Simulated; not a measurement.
# Charge states of V_F in K₂TiF₆

An F vacancy (V_F) in K₂TiF₆ (P3̄m1), in a supercell of 54 atoms. The energies are r²SCAN results of an electronic-structure code. Formation energies are given with chemical potentials of the pure elements. For F this is the F-rich limit, where the defect costs the most; other conditions shift all charge states alike. The solid line is the lowest formation energy, dotted lines continue each charge state, and the slope is the charge.

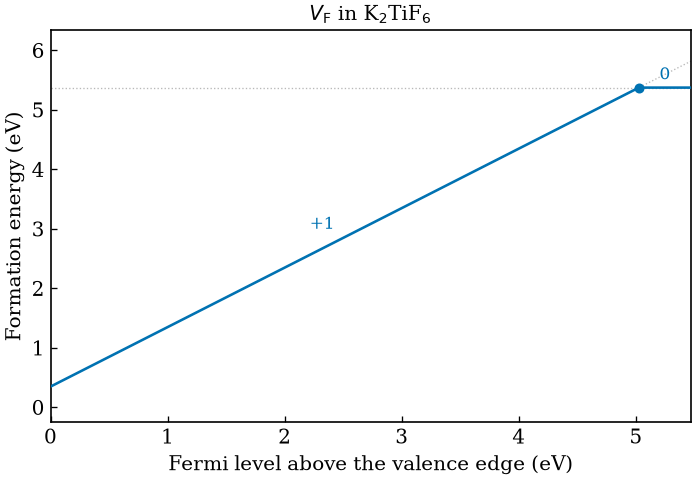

As the Fermi level rises through the gap, the lowest state goes +1 → 0. The transition level is ε(+1/0) = 5.03 eV, counted from the valence edge.

Charge states from +1 to 0 were run. The corrections for finite cell size reach 0.16 eV. The gap is 5.47 eV in r²SCAN, as a rule still less than the measured one.

Values given without a source come from calculations.

Wall times in the study that this comes from, which may hold more runs than are used here, all on 4 threads of Arm Neoverse V1, shared host:

| run | level | formula | atoms | charge | k-mesh | cutoff | wall time |
| --- | --- | --- | --- | --- | --- | --- | --- |
| relaxation of atoms | r2SCAN, spin-polarised | K12Ti6F35 | 53 | 0 | 1×1×1 | 500 eV | 9.8 min |
| relaxation of atoms | r2SCAN | K12Ti6F35 | 53 | +1 | 1×1×1 | 500 eV | 3.7 min |
| relaxation of atoms | r2SCAN | K2TiF6 | 27 | 0 | 1×1×2 | 500 eV | 11 s |
| SCF and fields at the nuclei, from a saved state | r2SCAN, spin-polarised | K12Ti6F35 | 53 | 0 | 1×1×1 | 500 eV | 24 s |
| SCF, from a saved state | r2SCAN | K12Ti6F35 | 53 | +1 | 1×1×1 | 500 eV | 7.4 s |
| SCF, from a saved state | r2SCAN, spin-polarised | K12Ti6F35 | 53 | 0 | 1×1×1 | 500 eV | 6.9 min |
| SCF | r2SCAN | K2TiF6 | 27 | 0 | 1×1×2 | 500 eV | 6.4 s |
| SCF and bands | r2SCAN | K2TiF6 | 9 | 0 | 6×6×6 | 500 eV | 20 s |
| place-levels (post-processing) | r2SCAN | K12Ti6F35 | 53 | 0 | – | – | 0.24 s |

Each time is that of one step. Some steps read the files of earlier runs, which need not all be listed here.
